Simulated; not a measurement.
## Geometry relaxation, with input and output: Cu (part 1 of 2)

Cu (P6₃/mmc, 2 atoms in the cell), computed with DFT PBE, scalar-relativistic, plane waves, PAW, PAW set soft_1, no spin polarisation.

The structure derives from a Materials Project entry. Figures and captions count atoms from 1; the log counts them from 0 in places.

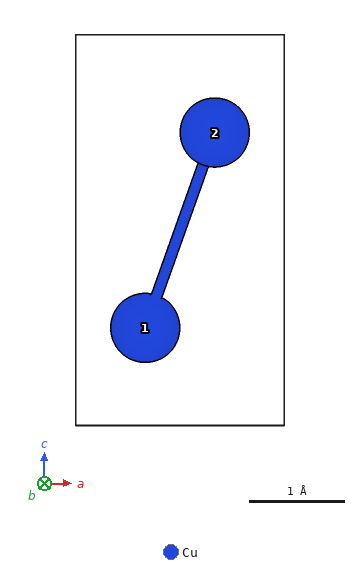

Fig. 1: The starting structure (ball-and-stick view of the cell of the calculation, along the b axis; atoms are numbered from 1 in the order of the input). Near neighbours in the crystal (not all of them lie inside the picture): Cu has 12 Cu at 2.52 to 2.53 Å.

**Summary**

```json
{"quantity": "outcome", "value": "converged"}
{"quantity": "space group (tolerance 0.01 Å)", "value": "P6₃/mmc (194)"}
{"quantity": "electrons treated", "value": "38"}
{"quantity": "free energy", "value": "−13250.3535 eV"}
{"quantity": "Fermi energy", "value": "16.021 eV"}
{"quantity": "gap on the k-point mesh", "value": "none (metallic)"}
{"quantity": "pressure", "value": "0.02 GPa"}
{"quantity": "final volume", "value": "23.93 Å³"}
{"quantity": "largest force (length of the vector) at the end", "value": "under 0.001 eV/Å"}
{"quantity": "final cell", "value": "a = 2.567 Å, b = 2.567 Å, c = 4.192 Å, α = 90.00°, β = 90.00°, γ = 120.00°"}
{"quantity": "hardware", "value": "1 thread of Arm Neoverse N1, 98 GiB of memory available, shared host"}
{"quantity": "wall time", "value": "100 s"}
{"quantity": "peak memory", "value": "0.4 GiB"}
```

**The input**
```yaml
crystal:
  lattice:
    - [2.5340966698, 0.0, 0.0]
    - [-1.2670483349, 2.1945920917, 0.0]
    - [0.0, 0.0, 4.112571]
  atoms:
    - { symbol: Cu, position: [0.33333333, 0.66666667, 0.25] }
    - { symbol: Cu, position: [0.66666667, 0.33333333, 0.75] }
basis:
  ecutwfc: 520.0
kpoints:
  mp_grid: { grid: [18, 18, 10] }
hamiltonian:
  xc: pbe
  pseudopotentials: { kind: paw, paw: { folder: soft_1 } }
scf:
  occupations: { method: gaussian, width: 0.1 }
output:
  forces: true
  stress: true
  eigenvalues: true
  write_density: true
  write_potential: true
  elf: true
  volumetric_format: npy
relax:
  adjacent_minimum: "off"
  f_tol: 0.005
  max_steps: 80
  cell: { stress_tol: 0.05 }
```

Launched with:
```bash
dft run input.yaml --threads 1 --pin off --max-ram 2048MiB --backend cpu --events-out ev --progress --plain --runs-dir out
```

**What the program printed**
```
Engine: dft, aarch64-unknown-linux-gnu
Pseudopotentials: kind: paw
Pseudopotential: Cu, paw, valence charge 19, recommended cutoff 420 eV (normal), [file]
Functional definition: PBE
  parameter kappa = 0.804
  parameter beta = 0.06672455060314922
  exchange = pbe_x(kappa = kappa, mu = beta*pi^2/3)
  correlation = pbe_c(beta = beta)
Crystal: 2 atoms, lattice volume = 22.871 Å³
Basis set: ecut = 520 eV, 615 PW (Γ), exchange–correlation on 40×40×64 points (8 copies of the dense FFT grid, shifted against one another)
Bands: 23, of which v1, the nominal top of the filled ones, is band 19 counted from 1 (18 counted from 0)
Symmetry: 24 space group operations
Space group: P63/mmc (ITA 194), of the structure as read, at distance tolerance 2.8e-5 Å
k-points: 222 of 3240
Non-local potential: Cu, projectors of the file, l = 0: 3, l = 1: 2, l = 2: 3, l = 3: 1
PAW form: soft (Blöchl's): semilocal exchange-correlation on the pseudo side does not see the compensation charge
PAW one-centre angular grid: Cu, 590 points (default); XC on 64 Gauss nodes
Initial density: superposition of atomic densities (chi_scale 0.1, normalization cell)
Initial wavefunctions: pseudopotential atomic-orbital guess
Functional: x = pbe(κ = 0.804, μ = 0.2195149727645171), c = pbe(β = 0.06672455060314922)
SCF iter   1: F=—  HF=-13252.197476 eV  |F-HF|=—  |Δ(HF+E_count)|=         —  Δρ=2.72e-1  dr2=1.01e1  ethr=3.10e-3  ⟨swp⟩=4.3  Hψ=18263  notcnv=0
preconditioner: auto → none  [metal: Δε(μ)=0.004 eV  Ē_g=10.174 eV  σ=0.100 eV  W_gap=0.02  n_scr=8 (ndim 8)  ℏωp=36.4 eV  f_vac=0.000  D(μ)=1.39/eV (n_scr^D=22)  sad-step TF]
SCF iter   2: F=—  HF=-13250.779201 eV  |F-HF|=—  |Δ(HF+E_count)|=    1.42e0  Δρ=1.22e-1  dr2=2.25e0  ethr=3.10e-3  ⟨swp⟩=2.0  Hψ=9937  notcnv=0  defer=39
SCF iter   3: F=—  HF=-13250.378555 eV  |F-HF|=—  |Δ(HF+E_count)|=   4.01e-1  Δρ=4.12e-2  dr2=2.61e-1  ethr=3.10e-3  ⟨swp⟩=2.0  Hψ=7280  notcnv=0  defer=39
SCF iter   4: F=—  HF=-13250.327028 eV  |F-HF|=—  |Δ(HF+E_count)|=   5.15e-2  Δρ=3.46e-3  dr2=1.05e-3  ethr=6.88e-4  ⟨swp⟩=2.0  Hψ=7967  notcnv=0  defer=40
SCF iter   5: F=—  HF=-13250.330840 eV  |F-HF|=—  |Δ(HF+E_count)|=   3.81e-3  Δρ=5.25e-4  dr2=3.61e-5  ethr=2.76e-6  ⟨swp⟩=2.2  Hψ=9067  notcnv=0  defer=40
SCF iter   6: F=—  HF=-13250.330833 eV  |F-HF|=—  |Δ(HF+E_count)|=   6.59e-6  Δρ=3.91e-5  dr2=6.84e-8  ethr=2.63e-10  ⟨swp⟩=8.0  Hψ=39752  notcnv=0
SCF iter   7: F=-13250.330833 eV  HF=-13250.330833 eV  |F-HF|=4.69e-10  |Δ(HF+E_count)|=   3.48e-7  Δρ=2.69e-6  dr2=5.26e-10  ethr=1.80e-10  ⟨swp⟩=7.4  Hψ=33606  notcnv=0
SCF 1 converged in 7 iterations: F = -13250.330833 eV  dr2 = 5.26e-10
  Residual-converged pass: ⟨swp⟩=1.0  Hψ=5999  notcnv=0  max |occ|·‖R‖ = 7.1e-9 eV (tolerance 1.0e-8 eV)  dr2=5.26e-10  dr2_onsite=1.96e-9  max |Δocc| = 4.8e-11
  greatest PAW one-centre occupation: 0.999 electrons in one spin orbital (limit 2), on the Cu atom at site 1 (counted from 0), in its partial waves of l = 0
relax step   1: F+E_penalty+E_count = -13250.33083337 eV  Δ(F+E_penalty+E_count) = +0.000e0 eV  max|allowed force component| = 6.939e-18 eV/Å  Δτ_max = 0.0000 Å  P = +7.085 GPa  Ω = 22.871 Å³  (7 SCF iters, dr2 threshold 1.00e-7 eV, accepted)
Crystal: 2 atoms, lattice volume = 23.370 Å³
Initial density: handed on by an earlier stage of this run
Initial wavefunctions: those handed on with the density
iter 1 solved again at ethr=2.57e-5 eV; its pass at ethr=3.10e-3 eV (dr2=9.77e-3 eV) is discarded
SCF iter   1: F=—  HF=-13250.349311 eV  |F-HF|=—  |Δ(HF+E_count)|=         —  Δρ=8.18e-3  dr2=9.83e-3  ethr=2.57e-5  ⟨swp⟩=1.0  Hψ=23817  notcnv=0
preconditioner: auto → none  [metal: Δε(μ)=0.024 eV  Ē_g=10.983 eV  σ=0.100 eV  W_gap=0.13  n_scr=8 (ndim 8)  ℏωp=36.0 eV  f_vac=0.000  D(μ)=0.91/eV (n_scr^D=2)]
SCF iter   2: F=—  HF=-13250.347359 eV  |F-HF|=—  |Δ(HF+E_count)|=   1.95e-3  Δρ=1.01e-3  dr2=5.96e-5  ethr=2.57e-5  ⟨swp⟩=2.1  Hψ=7022  notcnv=0
SCF iter   3: F=—  HF=-13250.347279 eV  |F-HF|=—  |Δ(HF+E_count)|=   8.03e-5  Δρ=4.38e-4  dr2=3.77e-5  ethr=1.57e-7  ⟨swp⟩=2.0  Hψ=9340  notcnv=0
SCF iter   4: F=—  HF=-13250.347275 eV  |F-HF|=—  |Δ(HF+E_count)|=   4.42e-6  Δρ=1.94e-4  dr2=7.11e-6  ethr=9.92e-8  ⟨swp⟩=2.6  Hψ=7724  notcnv=0
SCF iter   5: F=—  HF=-13250.347277 eV  |F-HF|=—  |Δ(HF+E_count)|=   2.07e-6  Δρ=4.87e-5  dr2=4.61e-7  ethr=1.87e-8  ⟨swp⟩=2.0  Hψ=7393  notcnv=0
SCF iter   6: F=-13250.347277 eV  HF=-13250.347277 eV  |F-HF|=5.74e-9  |Δ(HF+E_count)|=   6.52e-8  Δρ=5.86e-6  dr2=6.56e-9  ethr=5.26e-10  ⟨swp⟩=7.6  Hψ=30898  notcnv=0
SCF 2 converged in 6 iterations: F = -13250.347277 eV  dr2 = 6.56e-9
  Residual-converged pass: ⟨swp⟩=1.0  Hψ=5994  notcnv=0  max |occ|·‖R‖ = 7.0e-9 eV (tolerance 1.0e-8 eV)  dr2=6.56e-9  dr2_onsite=3.18e-9  max |Δocc| = 1.4e-10
relax step   2: F+E_penalty+E_count = -13250.34727692 eV  Δ(F+E_penalty+E_count) = -1.644e-2 eV  max|allowed force component| = 9.252e-18 eV/Å  Δτ_max = 0.0000 Å  P = +3.509 GPa  Ω = 23.370 Å³  energy of the carried Pulay correction = -9.923e-5 eV  (6 SCF iters, dr2 threshold 2.00e-7 eV, accepted)
Crystal: 2 atoms, lattice volume = 23.880 Å³
Basis set: ecut = 520 eV, 627 PW (Γ), exchange–correlation on 40×40×64 points (8 copies of the dense FFT grid, shifted against one another)
iter 1 solved again at ethr=2.64e-5 eV; its pass at ethr=3.10e-3 eV (dr2=1.00e-2 eV) is discarded
SCF iter   1: F=—  HF=-13250.355319 eV  |F-HF|=—  |Δ(HF+E_count)|=         —  Δρ=8.21e-3  dr2=1.01e-2  ethr=2.64e-5  ⟨swp⟩=1.0  Hψ=23926  notcnv=0
preconditioner: auto → none  [metal: Δε(μ)=0.040 eV  Ē_g=10.802 eV  σ=0.100 eV  W_gap=0.22  n_scr=8 (ndim 8)  ℏωp=35.6 eV  f_vac=0.000  D(μ)=0.96/eV (n_scr^D=2)]
SCF iter   2: F=—  HF=-13250.353317 eV  |F-HF|=—  |Δ(HF+E_count)|=   2.00e-3  Δρ=9.80e-4  dr2=5.78e-5  ethr=2.64e-5  ⟨swp⟩=2.1  Hψ=7060  notcnv=0
SCF iter   3: F=—  HF=-13250.353242 eV  |F-HF|=—  |Δ(HF+E_count)|=   7.49e-5  Δρ=4.27e-4  dr2=3.69e-5  ethr=1.52e-7  ⟨swp⟩=2.0  Hψ=9340  notcnv=0
SCF iter   4: F=—  HF=-13250.353241 eV  |F-HF|=—  |Δ(HF+E_count)|=   1.73e-6  Δρ=1.89e-4  dr2=6.98e-6  ethr=9.71e-8  ⟨swp⟩=2.8  Hψ=7815  notcnv=0
SCF iter   5: F=—  HF=-13250.353242 eV  |F-HF|=—  |Δ(HF+E_count)|=   1.75e-6  Δρ=4.76e-5  dr2=4.56e-7  ethr=1.84e-8  ⟨swp⟩=2.0  Hψ=7348  notcnv=0
SCF iter   6: F=-13250.353242 eV  HF=-13250.353242 eV  |F-HF|=4.72e-9  |Δ(HF+E_count)|=   6.48e-8  Δρ=5.74e-6  dr2=6.65e-9  ethr=5.26e-10  ⟨swp⟩=7.6  Hψ=31180  notcnv=0
SCF 3 converged in 6 iterations: F = -13250.353242 eV  dr2 = 6.65e-9
  Residual-converged pass: ⟨swp⟩=1.0  Hψ=5995  notcnv=0  max |occ|·‖R‖ = 7.0e-9 eV (tolerance 1.0e-8 eV)  dr2=6.65e-9  dr2_onsite=1.53e-9  max |Δocc| = 1.9e-10
relax step   3: F+E_penalty+E_count = -13250.35324249 eV  Δ(F+E_penalty+E_count) = -5.966e-3 eV  max|allowed force component| = 9.252e-18 eV/Å  Δτ_max = 0.0000 Å  P = +0.277 GPa  Ω = 23.880 Å³  energy of the carried Pulay correction = -1.989e-4 eV  (6 SCF iters, dr2 threshold 2.00e-7 eV, accepted)
Crystal: 2 atoms, lattice volume = 23.926 Å³
iter 1 solved again at ethr=2.14e-7 eV; its pass at ethr=3.10e-3 eV (dr2=8.14e-5 eV) is discarded
SCF iter   1: F=—  HF=-13250.353303 eV  |F-HF|=—  |Δ(HF+E_count)|=         —  Δρ=7.24e-4  dr2=7.92e-5  ethr=2.14e-7  ⟨swp⟩=2.2  Hψ=23330  notcnv=0
preconditioner: auto → none  [metal: Δε(μ)=0.039 eV  Ē_g=10.749 eV  σ=0.100 eV  W_gap=0.22  n_scr=8 (ndim 8)  ℏωp=35.6 eV  f_vac=0.000  D(μ)=0.96/eV (n_scr^D=2)]
SCF iter   2: F=—  HF=-13250.353287 eV  |F-HF|=—  |Δ(HF+E_count)|=   1.59e-5  Δρ=8.90e-5  dr2=4.82e-7  ethr=2.08e-7  ⟨swp⟩=2.0  Hψ=7137  notcnv=0
SCF iter   3: F=—  HF=-13250.353286 eV  |F-HF|=—  |Δ(HF+E_count)|=   6.25e-7  Δρ=4.05e-5  dr2=3.23e-7  ethr=1.27e-9  ⟨swp⟩=2.0  Hψ=9347  notcnv=0
iter 4 did not close the SCF: its close was put off for the readings that it lacked (scf_convergence_deferred on its scf_iter line)
SCF iter   4: F=-13250.353286 eV  HF=-13250.353286 eV  |F-HF|=4.67e-8  |Δ(HF+E_count)|=   1.51e-9  Δρ=1.86e-5  dr2=6.76e-8  ethr=8.49e-10  ⟨swp⟩=2.2  Hψ=7441  notcnv=0
iter 5 did not close the SCF: its close was put off for the readings that it lacked (scf_convergence_deferred on its scf_iter line)
SCF iter   5: F=-13250.353286 eV  HF=-13250.353286 eV  |F-HF|=4.31e-9  |Δ(HF+E_count)|=   1.32e-8  Δρ=4.98e-6  dr2=4.87e-9  ethr=1.78e-10  ⟨swp⟩=2.0  Hψ=7289  notcnv=0
SCF iter   6: F=-13250.353286 eV  HF=-13250.353286 eV  |F-HF|=7.09e-11  |Δ(HF+E_count)|=  3.46e-10  Δρ=6.29e-7  dr2=7.58e-11  ethr=1.28e-11  ⟨swp⟩=4.3  Hψ=25743  notcnv=0
SCF 4 converged in 6 iterations: F = -13250.353286 eV  dr2 = 7.58e-11
relax step   4: F+E_penalty+E_count = -13250.35328625 eV  Δ(F+E_penalty+E_count) = -4.376e-5 eV  max|allowed force component| = 1.156e-18 eV/Å  Δτ_max = 0.0000 Å  P = +0.008 GPa  Ω = 23.926 Å³  energy of the carried Pulay correction = -2.078e-4 eV  (6 SCF iters, dr2 threshold 2.00e-7 eV, accepted)
Crystal: 2 atoms, lattice volume = 23.927 Å³
iter 1 solved again at ethr=4.26e-10 eV; its pass at ethr=3.10e-3 eV (dr2=1.62e-7 eV) is discarded
SCF iter   1: F=—  HF=-13250.353288 eV  |F-HF|=—  |Δ(HF+E_count)|=         —  Δρ=3.11e-5  dr2=8.58e-8  ethr=4.26e-10  ⟨swp⟩=2.9  Hψ=24126  notcnv=0
preconditioner: auto → none  [metal: Δε(μ)=0.040 eV  Ē_g=10.746 eV  σ=0.100 eV  W_gap=0.22  n_scr=8 (ndim 8)  ℏωp=35.6 eV  f_vac=0.000  D(μ)=0.96/eV (n_scr^D=2)]
SCF iter   2: F=—  HF=-13250.353288 eV  |F-HF|=—  |Δ(HF+E_count)|=   2.58e-7  Δρ=1.19e-5  dr2=9.81e-9  ethr=2.26e-10  ⟨swp⟩=2.6  Hψ=7426  notcnv=0
iter 3 did not close the SCF: its close was put off for the readings that it lacked (scf_convergence_deferred on its scf_iter line)
SCF iter   3: F=-13250.353288 eV  HF=-13250.353288 eV  |F-HF|=2.27e-9  |Δ(HF+E_count)|=  6.68e-10  Δρ=3.90e-6  dr2=1.94e-9  ethr=2.58e-11  ⟨swp⟩=2.0  Hψ=7382  notcnv=0
iter 4 did not close the SCF: its close was put off for the readings that it lacked (scf_convergence_deferred on its scf_iter line)
SCF iter   4: F=-13250.353288 eV  HF=-13250.353288 eV  |F-HF|=2.55e-11  |Δ(HF+E_count)|=  2.35e-10  Δρ=6.12e-7  dr2=3.00e-11  ethr=5.11e-12  ⟨swp⟩=2.0  Hψ=7368  notcnv=0
iter 5 did not close the SCF: its close was put off for the readings that it lacked (scf_convergence_deferred on its scf_iter line)
SCF iter   5: F=-13250.353288 eV  HF=-13250.353288 eV  |F-HF|=0.00e0  |Δ(HF+E_count)|=  3.09e-11  Δρ=6.04e-8  dr2=2.08e-13  ethr=1.00e-12  ⟨swp⟩=1.0  Hψ=5106  notcnv=0
SCF iter   6: F=-13250.353288 eV  HF=-13250.353288 eV  |F-HF|=1.82e-12  |Δ(HF+E_count)|=    0.00e0  Δρ=5.97e-9  dr2=2.41e-15  ethr=1.00e-12  ⟨swp⟩=3.0  Hψ=19558  notcnv=0
SCF 5 converged in 6 iterations: F = -13250.353288 eV  dr2 = 2.41e-15
relax step   5: F+E_penalty+E_count = -13250.35328779 eV  Δ(F+E_penalty+E_count) = -1.541e-6 eV  max|allowed force component| = 4.626e-18 eV/Å  Δτ_max = 0.0000 Å  P = +0.001 GPa  Ω = 23.927 Å³  energy of the carried Pulay correction = -2.081e-4 eV  (6 SCF iters, accepted)
Initial wavefunctions: pseudopotential atomic-orbital guess (no wavefunctions were taken with the density)
iter 1 solved again at ethr=2.47e-9 eV; its pass at ethr=3.10e-3 eV (dr2=9.38e-7 eV) is discarded
SCF iter   1: F=—  HF=-13250.353387 eV  |F-HF|=—  |Δ(HF+E_count)|=         —  Δρ=4.53e-4  dr2=1.18e-6  ethr=2.47e-9  ⟨swp⟩=3.0  Hψ=34198  notcnv=0
preconditioner: auto → none  [metal: Δε(μ)=0.040 eV  Ē_g=10.745 eV  σ=0.100 eV  W_gap=0.22  n_scr=8 (ndim 8)  ℏωp=35.6 eV  f_vac=0.000  D(μ)=0.96/eV (n_scr^D=2)]
SCF iter   2: F=—  HF=-13250.353505 eV  |F-HF|=—  |Δ(HF+E_count)|=   1.18e-4  Δρ=2.31e-4  dr2=5.27e-7  ethr=2.47e-9  ⟨swp⟩=2.3  Hψ=7758  notcnv=0
SCF iter   3: F=—  HF=-13250.353543 eV  |F-HF|=—  |Δ(HF+E_count)|=   3.86e-5  Δρ=3.32e-5  dr2=9.18e-8  ethr=1.39e-9  ⟨swp⟩=2.1  Hψ=7076  notcnv=0
SCF iter   4: F=—  HF=-13250.353543 eV  |F-HF|=—  |Δ(HF+E_count)|=   2.52e-7  Δρ=8.50e-6  dr2=4.51e-10  ethr=2.42e-10  ⟨swp⟩=2.0  Hψ=7364  notcnv=0
iter 5 did not close the SCF: its close was put off for the readings that it lacked (scf_convergence_deferred on its scf_iter line)
SCF iter   5: F=-13250.353543 eV  HF=-13250.353543 eV  |F-HF|=8.00e-11  |Δ(HF+E_count)|=   5.44e-8  Δρ=3.93e-7  dr2=8.29e-12  ethr=1.19e-12  ⟨swp⟩=2.2  Hψ=7637  notcnv=0
SCF iter   6: F=-13250.353543 eV  HF=-13250.353543 eV  |F-HF|=0.00e0  |Δ(HF+E_count)|=  8.00e-11  Δρ=3.38e-8  dr2=5.45e-14  ethr=1.00e-12  ⟨swp⟩=3.2  Hψ=19680  notcnv=0
SCF 6 converged in 6 iterations: F = -13250.353543 eV  dr2 = 5.45e-14
relax step   6: F+E_penalty+E_count = -13250.35354346 eV  Δ(F+E_penalty+E_count) = -2.557e-4 eV  max|allowed force component| = 4.626e-18 eV/Å  Δτ_max = 0.0000 Å  P = +0.016 GPa  Ω = 23.927 Å³  stress off target by 1.93e-2 GPa  SCF on the basis re-selected at this cell (its energy is not comparable with the rows above)  (6 SCF iters)
```
